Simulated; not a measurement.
# CH₄: infrared lines

CH₄ in the cubic space group I4̄3m, with a = 4.253 Å. Zone-centre modes computed with LDA from force constants that density-functional perturbation theory gave on 4 × 4 × 4 wavevectors (a plane-wave cutoff of 420 eV and 8 × 8 × 8 k-points). Each line is drawn with a width of 8 cm⁻¹, chosen for the plot; the lines are those of transverse modes, and the longitudinal ones of polar modes lie higher.

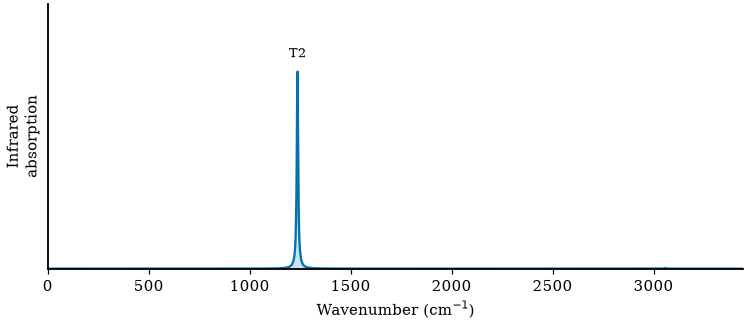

The primitive cell has five atoms, so there are 12 optical modes at the zone centre; they fall on five frequencies. Only the T2 mode at 1236.6 cm⁻¹ shows in the infrared spectrum. The vibrations raise the dielectric constant from 2.20 (electrons alone) to 2.23. Away from the zone centre this structure has imaginary frequencies with LDA, so it isn't stable at this level.

| frequency (cm⁻¹) | modes | symmetry | infrared (strongest = 100) |
| --- | --- | --- | --- |
| 210.2 | 3 | T1 | 0 |
| 1236.6 | 3 | T2 | 100 |
| 1435.8 | 2 | E | 0 |
| 2917.7 | 1 | A1 | 0 |
| 3058.2 | 3 | T2 | 0.3 |

The structure is taken as given: this run doesn't tell whether it is the form that the compound takes at room conditions.

Measured cost: 68 s on 4 threads of Arm Neoverse V2, shared host (DFPT phonons, LDA, H4C, 5 atoms, k-mesh 8×8×8, cutoff 420 eV, q-mesh 4×4×4).
